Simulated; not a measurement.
# NaNiO₂: which moments are parallel?

NaNiO₂ in the monoclinic space group P2₁/m. Collinear spins, r²SCAN+U. Red arrows stand for moments up, blue ones for moments down; the arrows' direction in space is only a way to draw them. Other atoms are drawn small. Thin lines mark a cell that repeats in the calculation.

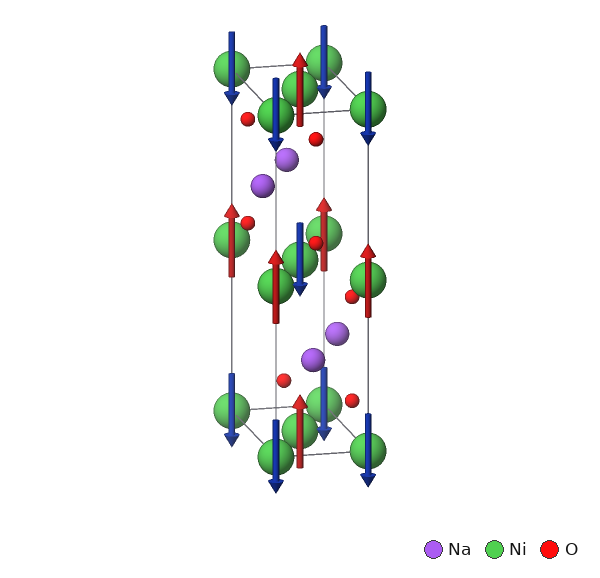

The Ni atoms carry 1.04 μB each, as the program attributes them to the atoms. Weaker moments, up to 0.18 μB on O, have no arrow. Counted once each, as many moments point up as down, so the order is antiferromagnetic; the picture shows some atoms more than once. Seen from any one Ni atom, both Ni at 2.86 Å are parallel; all four Ni at 3.05 Å are antiparallel; all four Ni at 5.06 Å are antiparallel. Whether this order is the lowest in energy takes runs of other orders to tell.

Run time: 3.2 min on 4 threads of Arm Neoverse V1, shared host (SCF, r2SCAN+U, spin-polarised, NaNiO2, 16 atoms, k-mesh 10×4×5, cutoff 500 eV).
